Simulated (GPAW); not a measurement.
# Where KBr has its plasmon

KBr, cubic, space group Fm3̄m (No. 225), a = 6.600 Å. The response was computed with LDA in GPAW, with local fields in the random-phase approximation (RPA), on a mesh of 16 × 16 × 16 k-points, with Lorentzian lines of 0.20 eV full width, widened afterwards by a Gaussian of 0.60 eV to dampen the ripples of the k-mesh.

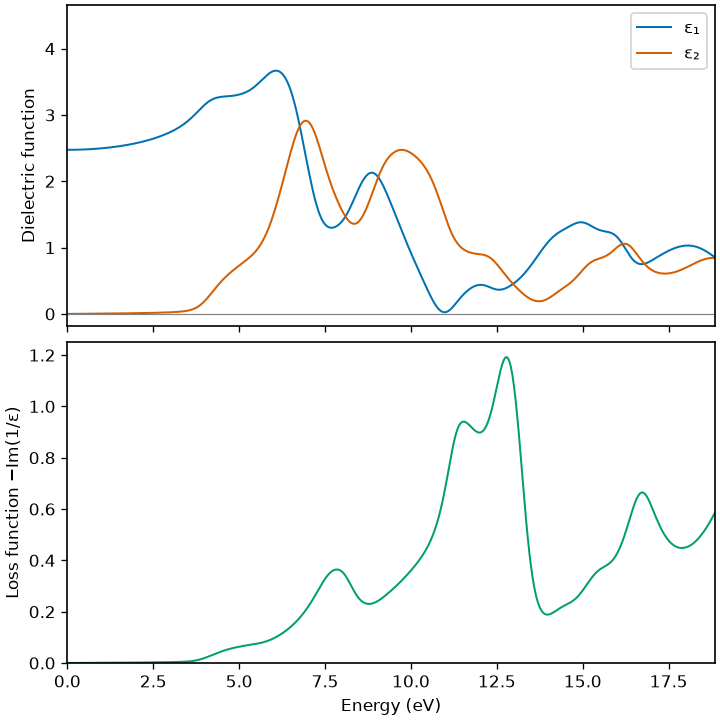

Of all losses up to 19 eV, where the spectrum ends, a fast electron suffers those of about 12.8 eV most readily: there the loss function peaks. At the peak ε₁ is 0.40 and ε₂ 0.55. Smaller peaks lie at 7.8, 11.5 and 16.7 eV.

All this is for vanishing momentum transfer. LDA's too small a gap and the missing excitons shift and reshape the losses of so wide-gap a crystal, those near the onset most.

Measured cost of this study's runs, whether or not they are used above (GPAW, LDA, KBr, 2 atoms, cutoff 450 eV), all on 1 thread of Arm Neoverse V1, shared host:

| run | k-mesh | local-field cutoff | wall time |
| --- | --- | --- | --- |
| SCF | 6×6×6 | – | 6.6 s |
| states at fixed density | 16×16×16 | – | 5.2 min |
| dielectric function | 16×16×16 | 50 eV | 38 s |

Each time is that of one step. Some steps read the files of earlier runs, which need not all be listed here.
